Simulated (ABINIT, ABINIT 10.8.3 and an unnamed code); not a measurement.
# Do two plane-wave codes agree on KCaF3 (Pm-3m)?

Aim: repeat a many-body step on KCaF3 (Pm-3m) in a second program.

Method: PBEsol and many-body steps on it, plane waves, in ABINIT 10.8.3 and the unnamed code.

## Step 1: Starting point

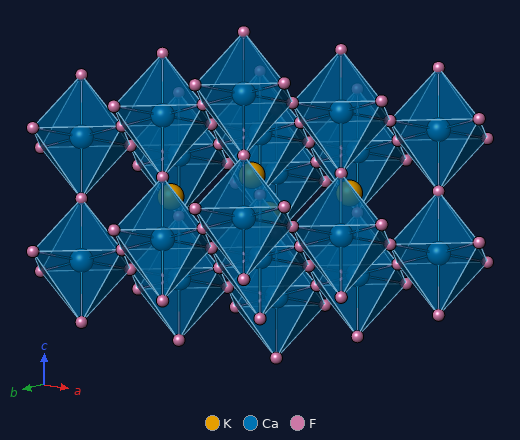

The starting structure, seen from a free direction (potassium orange, calcium blue, fluorine pink). 2×2×1 cells are drawn. Some periodic images of atoms are drawn too.

The cell and positions are those that the Materials Project relaxed with its own functionals (PBE, PBE+U or r2SCAN), kept fixed.

## Step 2: Empty states on the mesh, 2×2×2 mesh, 182 bands

This step: ABINIT 10.8.3; DFT, PBEsol, plane waves, norm-conserving pseudopotentials.

The sums over transitions need many empty states on a uniform mesh; this step solves for them.

File run.abi:

```
acell 3*1.0 Angstrom
rprim 
  4.481726000000 0.000000000000 0.000000000000
  0.000000000000 4.481726000000 0.000000000000
  0.000000000000 0.000000000000 4.481726000000
ntypat 3
znucl 19 20 9
natom 5
typat 1 2 3 3 3
xred 
  0.500000000000 0.500000000000 0.500000000000
  0.000000000000 0.000000000000 0.000000000000
  0.000000000000 0.500000000000 0.000000000000
  0.000000000000 0.000000000000 0.500000000000
  0.500000000000 0.000000000000 0.000000000000
pp_dirpath "pseudos"
pseudos "K.upf, Ca.upf, F.upf"
ecut 36
ngkpt 2 2 2
nshiftk 1
shiftk 0 0 0
kptopt 1
chksymbreak 0
iscf -2
irdden 1
istwfk *1
nband 182
nbdbuf 16
tolwfr 1e-09
nstep 60
prtvol 0
indata_prefix "in"
outdata_prefix "out"
tmpdata_prefix "tmp"
```

Launch:

```
OMP_NUM_THREADS=1 mpirun -n 4 abinit run.abi > log
```

Numbers of over 12 decimals in the logs are rounded to 6 here.

Output:

```text
.Version 10.8.3 of ABINIT. v10.8.2 released Aug 2026.

 Symmetries : space group Pm -3 m (#221); Bravais cP (primitive cubic)
[... echo of the input left out ...]
== DATASET  1 ==================================================================
-   mpi_nproc: 4, omp_nthreads: 1 (-1 if OMP is not activated)

--- !DatasetInfo
iteration_state: {dtset: 1, }
dimensions: {natom: 5, nkpt: 4, mband: 182, nsppol: 1, nspinor: 1, nspden: 1, mpw: 6302, }
cutoff_energies: {ecut:  36.0, pawecutdg:  -1.0, }
[...]
2.74807    2.74807    2.75895    2.75895    2.75895    2.79274    2.79274    2.79274
   2.83950    2.83950    2.83950    2.84576    2.86406    2.86407    2.88153    2.88153
   2.88153    2.92974    2.93017    2.93131    2.94617    2.94845
 prteigrs : prtvol=0 or 1, do not print more k-points.

== END DATASET(S) ==============================================================
================================================================================

 -outvars: echo values of variables after computation  --------
            nband         182
             nkpt           4
          spgroup         221
 [... the other variables as echoed above ...]

 Calculation completed.
```

Elapsed: 45 s, on 4 MPI ranks of Arm Neoverse V2, shared host; peak memory 0.4 GiB.

Numbers from this step:

```yaml
gap: 6.057 eV
k_of_the_valence_top: 0.5, 0.5, 0.5
k_of_the_conduction_bottom: 0, 0, 0
least_direct_gap: 6.237 eV
k_points_computed: 4
lowest_point_of_the_top_converged_band_above_the_valence_top: 75.9048 eV
```

On this mesh the gap is 6.057 eV.

The density comes from a self-consistent run that is not shown.

## Step 3: Screening, 2×2×2 mesh, 79 bands, screening to 114.3 eV

The RPA dielectric matrix is built and inverted for each q.

This step: RPA screening on PBEsol, plane waves, norm-conserving pseudopotentials.

Edit run.abi of step 2 so:

```diff
@@ -23,10 +23,11 @@
 chksymbreak 0
-iscf -2
-irdden 1
 istwfk *1
-nband 182
-nbdbuf 16
-tolwfr 1e-09
-nstep 60
-prtvol 0
+occopt 1
+irdwfk 1
+optdriver 3
+nband 79
+ecuteps 4.2
+inclvkb 2
+awtr 1
+symchi 1
 indata_prefix "in"
```

Output:

```text
.Version 10.8.3 of ABINIT. v10.8.2 released Aug 2026.

 Symmetries : space group Pm -3 m (#221); Bravais cP (primitive cubic)
[... echo of the input left out ...]
== DATASET  1 ==================================================================
-   mpi_nproc: 4, omp_nthreads: 1 (-1 if OMP is not activated)

--- !DatasetInfo
iteration_state: {dtset: 1, }
dimensions: {natom: 5, nkpt: 4, mband: 79, nsppol: 1, nspinor: 1, nspden: 1, mpw: 6302, }
cutoff_energies: {ecut:  36.0, pawecutdg:  -1.0, }
electrons: {nelect:   4.00000000E+01, charge:   0.00000000E+00, occopt:   1.00000000E+00, tsmear:   1.00000000E-02, }

 SCREENING: Calculation of the susceptibility and dielectric matrices

 Based on a program developped by R.W. Godby, V. Olevano, G. Onida, and L. Reining.
 Incorporated in ABINIT by V. Olevano, G.-M. Rignanese, and M. Torrent.
.Using double precision arithmetic ; gwpc =  8

[... cell and pseudopotentials left out ...]
--------------------------------------------------------------------------------

 ==== K-mesh for the wavefunctions ====
 Number of points in the irreducible wedge :     4
[... list of points left out ...]
 Together with 48 symmetry operations and time-reversal symmetry
 yields     8 points in the full Brillouin Zone.

 ==== Q-mesh for the screening function ====
 Number of points in the irreducible wedge :     4
[... list of points left out ...]
 Together with 48 symmetry operations and time-reversal symmetry
 yields     8 points in the full Brillouin Zone.

 setmesh: FFT mesh size selected  =    32x   32x   32
          total number of points  =        32768

 vcoul_init : cutoff-mode = AUXILIARY_FUNCTION
 q-points for optical limit:   1
     1)      0.000010    0.000020    0.000030

- screening: taking advantage of time-reversal symmetry
- Maximum band index for partially occupied states nbvw = 20
- Remaining bands to be divided among processors   nbcw = 59
- Number of bands treated by each node ~14

 Number of electrons calculated from density =   40.0000; Expected =   40.0000
 average of density, n =  0.065846
 r_s =    1.5362
 omega_plasma =   24.7525 [eV]

 calculating chi0 at frequencies [eV] :
  1    0.000000E+00    0.000000E+00
  2    0.000000E+00    2.475252E+01

--------------------------------------------------------------------------------
  q-point number  1        q = ( 0.000000, 0.000000, 0.000000) [r.l.u.]
--------------------------------------------------------------------------------
[... chi0 elements left out ...]
 For q-point:  0.000010 0.000020 0.000030
  dielectric constant =   2.0007
  dielectric constant without local fields =   2.1593

  Average fulfillment of the sum rule on Im[epsilon] for q-point    1 :     38.80  [%]
[... wings left out ...]
  q-point number  2        q = ( 0.500000, 0.000000, 0.000000) [r.l.u.]
--------------------------------------------------------------------------------
[... chi0 elements left out ...]
  Average fulfillment of the sum rule on Im[epsilon] for q-point    2 :     46.25  [%]

 [... 2 further q-points ...]
```

The job ended after 11 s (4 MPI ranks; peak memory 0.83 GiB).

Numbers from this step:

| Property | Result |
| --- | --- |
| ε∞ with local fields, on this mesh, along the program's q direction | 2.001 |
| the same without local fields | 2.159 |
| plasma frequency | 24.75 eV |
| plane waves in the screening matrix | 251 |

Local fields lower ε∞ by 7 %. On a Γ-centred mesh this coarse the value itself is usually too large, while a short band sum pulls it down.

## Step 4: ABINIT, norm-conserving, Godby-Needs plasmon pole

The self-energy is evaluated for the states that the input lists, and the levels follow from it, in one-shot runs by the linearised quasiparticle equation.

This step: G0W0 on PBEsol, plane waves, norm-conserving pseudopotentials.

Edit run.abi of step 3 so:

```diff
@@ -26,8 +26,17 @@
 irdwfk 1
-optdriver 3
+optdriver 4
 nband 79
+gwcalctyp 0
+ecutsigx 36
+symsigma 1
+nkptgw 2
+kptgw 
+  0.5000000000 0.5000000000 0.5000000000
+  0.0000000000 0.0000000000 0.0000000000
+bdgw 
+  18 23
+  18 24
 ecuteps 4.2
-inclvkb 2
-awtr 1
-symchi 1
+irdscr 1
+ppmodel 1
 indata_prefix "in"
```

Output:

```text
.Version 10.8.3 of ABINIT. v10.8.2 released Aug 2026.

 Symmetries : space group Pm -3 m (#221); Bravais cP (primitive cubic)
[... echo of the input left out ...]
== DATASET  1 ==================================================================
-   mpi_nproc: 4, omp_nthreads: 1 (-1 if OMP is not activated)

--- !DatasetInfo
iteration_state: {dtset: 1, }
dimensions: {natom: 5, nkpt: 4, mband: 79, nsppol: 1, nspinor: 1, nspden: 1, mpw: 6302, }
cutoff_energies: {ecut:  36.0, pawecutdg:  -1.0, }
electrons: {nelect:   4.00000000E+01, charge:   0.00000000E+00, occopt:   1.00000000E+00, tsmear:   1.00000000E-02, }

 SIGMA: Calculation of the GW corrections

 Based on a program developped by R.W. Godby, V. Olevano, G. Onida, and L. Reining.
 Incorporated in ABINIT by V. Olevano, G.-M. Rignanese, and M. Torrent.
.Using double precision arithmetic ; gwpc =  8

[... cell and pseudopotentials left out ...]
--------------------------------------------------------------------------------

 ==== K-mesh for the wavefunctions ====
 Number of points in the irreducible wedge :     4
[... list of points left out ...]
 Together with 48 symmetry operations and time-reversal symmetry
 yields     8 points in the full Brillouin Zone.

 ==== Q-mesh for screening function ====
 Number of points in the irreducible wedge :     4
[... list of points left out ...]
 Together with 48 symmetry operations and time-reversal symmetry
 yields     8 points in the full Brillouin Zone.

 vcoul_init : cutoff-mode = AUXILIARY_FUNCTION
 q-points for optical limit:   1
     1)      0.000010    0.000020    0.000030
 setmesh: FFT mesh size selected  =    45x   45x   45
          total number of points  =        91125

 Number of electrons calculated from density =   40.0000; Expected =   40.0000
 average of density, n =  0.065846
 r_s =    1.5362
 omega_plasma =   24.7525 [eV]

 === KS Band Gaps ===
  >>>> For spin  1
   Minimum direct gap =   6.2372 [eV], located at k-point      :   0.0000  0.0000  0.0000
   Fundamental gap    =   6.0567 [eV], Top of valence bands at :   0.5000  0.5000  0.5000
                                       Bottom of conduction at :   0.0000  0.0000  0.0000
 SIGMA fundamental parameters:
 PLASMON POLE MODEL  1
 number of plane-waves for SigmaX                 6235
 number of plane-waves for SigmaC and W            251
 number of plane-waves for wavefunctions          6235
 number of bands                                    79
 number of independent spin polarizations            1
 number of spinorial components                      1
 number of k-points in IBZ                           4
 number of q-points in IBZ                           4
 number of symmetry operations                      48
 number of k-points in BZ                            8
 number of q-points in BZ                            8
 number of frequencies for dSigma/dE                 9
 frequency step for dSigma/dE [eV]                0.25
 number of omega for Sigma on real axis              0
 max omega for Sigma on real axis  [eV]           0.00
 zcut for avoiding poles [eV]                     0.10

 EPSILON^-1 parameters (SCR file):
 dimension of the eps^-1 matrix on file            251
 dimension of the eps^-1 matrix used               251
 number of plane-waves for wavefunctions          6235
 number of bands                                    79
 number of q-points in IBZ                           4
 number of frequencies                               2
 number of real frequencies                          1
 number of imag frequencies                          1

 matrix elements of self-energy operator (all in [eV])

 Perturbative Calculation

--- !SelfEnergy_ee
iteration_state: {dtset: 1, }
kpoint     : [   0.500,    0.500,    0.500, ]
spin       : 1
KS_gap     :    9.665
QP_gap     :   14.220
Delta_QP_KS:    4.555
data: !SigmaeeData |
     Band     E0 <VxcDFT>   SigX SigC(E0)      Z dSigC/dE  Sig(E)    E-E0       E
       18  -0.452 -22.095 -29.579   5.069   0.806  -0.240 -24.043  -1.948  -2.400
       19  -0.452 -22.095 -29.579   5.069   0.806  -0.240 -24.043  -1.948  -2.400
       20  -0.452 -22.095 -29.579   5.069   0.806  -0.240 -24.043  -1.948  -2.400
       21   9.213  -9.943  -4.578  -2.456   0.896  -0.116  -7.337   2.607  11.820
       22   9.213  -9.943  -4.578  -2.456   0.896  -0.116  -7.337   2.607  11.820
       23   9.213  -9.943  -4.578  -2.456   0.896  -0.116  -7.337   2.607  11.820

--- !SelfEnergy_ee
iteration_state: {dtset: 1, }
kpoint     : [   0.000,    0.000,    0.000, ]
spin       : 1
KS_gap     :    6.237
QP_gap     :    9.739
Delta_QP_KS:    3.502
data: !SigmaeeData |
     Band     E0 <VxcDFT>   SigX SigC(E0)      Z dSigC/dE  Sig(E)    E-E0       E
[...]
22   8.376 -12.906  -6.207  -2.764   0.883  -0.132  -9.430   3.475  11.851
       23   8.376 -12.906  -6.207  -2.764   0.883  -0.132  -9.430   3.475  11.851
       24   8.376 -12.906  -6.207  -2.764   0.883  -0.132  -9.430   3.475  11.851

== END DATASET(S) ==============================================================
================================================================================

 -outvars: echo values of variables after computation  --------
           etotal      0.0000000000E+00
            nband          79
             nkpt           4
          spgroup         221
 [... the other variables as echoed above ...]

 Calculation completed.
```

Run time: 6.2 s. Hardware: 4 MPI ranks; peak memory 0.76 GiB; 24 s of CPU time.

Numbers from this step:

| Quantity | Value |
| --- | --- |
| G0W0 gap on the points computed | 9.529 eV |
| starting gap on the mesh | 6.057 eV |
| k of the valence top | 0.5, 0.5, 0.5 |
| k of the conduction bottom | 0, 0, 0 |
| Z at the valence top | 0.806 |
| Z at the conduction bottom | 0.899 |
| least direct G0W0 gap on the computed points | 9.739 eV |

The gap on the mesh goes from 6.06 eV to 9.53 eV, a correction of +3.47 eV.

## Step 5: Screening, 2×2×2 mesh, 79 bands, screening to 114.3 eV

This step: RPA screening on PBEsol, plane waves, norm-conserving pseudopotentials.

Edit run.abi of step 4 so:

```diff
@@ -26,17 +26,14 @@
 irdwfk 1
-optdriver 4
+optdriver 3
 nband 79
-gwcalctyp 0
-ecutsigx 36
-symsigma 1
-nkptgw 2
-kptgw 
-  0.5000000000 0.5000000000 0.5000000000
-  0.0000000000 0.0000000000 0.0000000000
-bdgw 
-  18 23
-  18 24
 ecuteps 4.2
-irdscr 1
-ppmodel 1
+inclvkb 2
+awtr 1
+symchi 1
+gwcalctyp 2
+nfreqre 16
+freqremax 40 eV
+nfreqim 8
+spmeth 1
+nomegasf 120
 indata_prefix "in"
```

Output:

```text
.Version 10.8.3 of ABINIT. v10.8.2 released Aug 2026.

 Symmetries : space group Pm -3 m (#221); Bravais cP (primitive cubic)
[... echo of the input left out ...]
== DATASET  1 ==================================================================
-   mpi_nproc: 4, omp_nthreads: 1 (-1 if OMP is not activated)

--- !DatasetInfo
iteration_state: {dtset: 1, }
dimensions: {natom: 5, nkpt: 4, mband: 79, nsppol: 1, nspinor: 1, nspden: 1, mpw: 6302, }
cutoff_energies: {ecut:  36.0, pawecutdg:  -1.0, }
electrons: {nelect:   4.00000000E+01, charge:   0.00000000E+00, occopt:   1.00000000E+00, tsmear:   1.00000000E-02, }

 SCREENING: Calculation of the susceptibility and dielectric matrices

 Based on a program developped by R.W. Godby, V. Olevano, G. Onida, and L. Reining.
 Incorporated in ABINIT by V. Olevano, G.-M. Rignanese, and M. Torrent.
.Using double precision arithmetic ; gwpc =  8

[... cell and pseudopotentials left out ...]
--------------------------------------------------------------------------------

 ==== K-mesh for the wavefunctions ====
 Number of points in the irreducible wedge :     4
[... list of points left out ...]
 Together with 48 symmetry operations and time-reversal symmetry
 yields     8 points in the full Brillouin Zone.

 ==== Q-mesh for the screening function ====
 Number of points in the irreducible wedge :     4
[... list of points left out ...]
 Together with 48 symmetry operations and time-reversal symmetry
 yields     8 points in the full Brillouin Zone.

 setmesh: FFT mesh size selected  =    32x   32x   32
          total number of points  =        32768

 vcoul_init : cutoff-mode = AUXILIARY_FUNCTION
 q-points for optical limit:   1
     1)      0.000010    0.000020    0.000030

- screening: taking advantage of time-reversal symmetry
- Maximum band index for partially occupied states nbvw = 20
- Remaining bands to be divided among processors   nbcw = 59
- Number of bands treated by each node ~14

 Number of electrons calculated from density =   40.0000; Expected =   40.0000
 average of density, n =  0.065846
 r_s =    1.5362
 omega_plasma =   24.7525 [eV]

 calculating chi0 at frequencies [eV] :
  1    0.000000E+00    0.000000E+00
  2    2.666667E+00    0.000000E+00
  3    5.333333E+00    0.000000E+00
[...]
23    0.000000E+00    6.304035E+01
 24    0.000000E+00    8.876150E+01

--------------------------------------------------------------------------------
  q-point number  1        q = ( 0.000000, 0.000000, 0.000000) [r.l.u.]
--------------------------------------------------------------------------------
[... chi0 elements left out ...]
  [... further frequencies ...]

 No. of calculated frequencies >  15, stop printing
 For q-point:  0.000010 0.000020 0.000030
  dielectric constant =   2.0104
  dielectric constant without local fields =   2.1693

  Average fulfillment of the sum rule on Im[epsilon] for q-point    1 :     38.80  [%]
[... wings left out ...]
  q-point number  2        q = ( 0.500000, 0.000000, 0.000000) [r.l.u.]
--------------------------------------------------------------------------------
[... chi0 elements left out ...]
  [... further frequencies ...]

 No. of calculated frequencies >  15, stop printing
  Average fulfillment of the sum rule on Im[epsilon] for q-point    2 :     46.25  [%]

 [... 2 further q-points ...]
```

The job ended after 14 s (4 MPI ranks; peak memory 1.1 GiB; 54 s of CPU time).

This step gave:

```
ε∞ with local fields, on this mesh, along the program's q direction : 2.010
the same without local fields                                       : 2.169
plasma frequency                                                    : 24.75 eV
plane waves in the screening matrix                                 : 251
```

(Part 1 of 2 ends here.)

[Paths, hosts, dates, memory and timing lines, banners, echoed tables and standing remarks are left out of the program output.]

[Logs are printed without paths, hosts, clocks, repeated set-up lines and the standing remarks that a program may print on its own settings, such as how far it seeks lower states.]

[Runs of the session that timed out or met a known fault of the program may be left out.]

[Hosts, paths, dates, database ids (printed as entryN), source tags and the programs' standing remarks are cut or masked in the printed files.]

[G0W0 gaps are taken among the corrected bands and points alone; a level outside them can change the order at an edge.]

[Where the unnamed code stands beside ABINIT at settings called matched, ABINIT's density can come from a denser mesh and the files from another edition; pairs whose starting gaps differed by over 0.03 eV were left out, so agreement reads better than it is.]
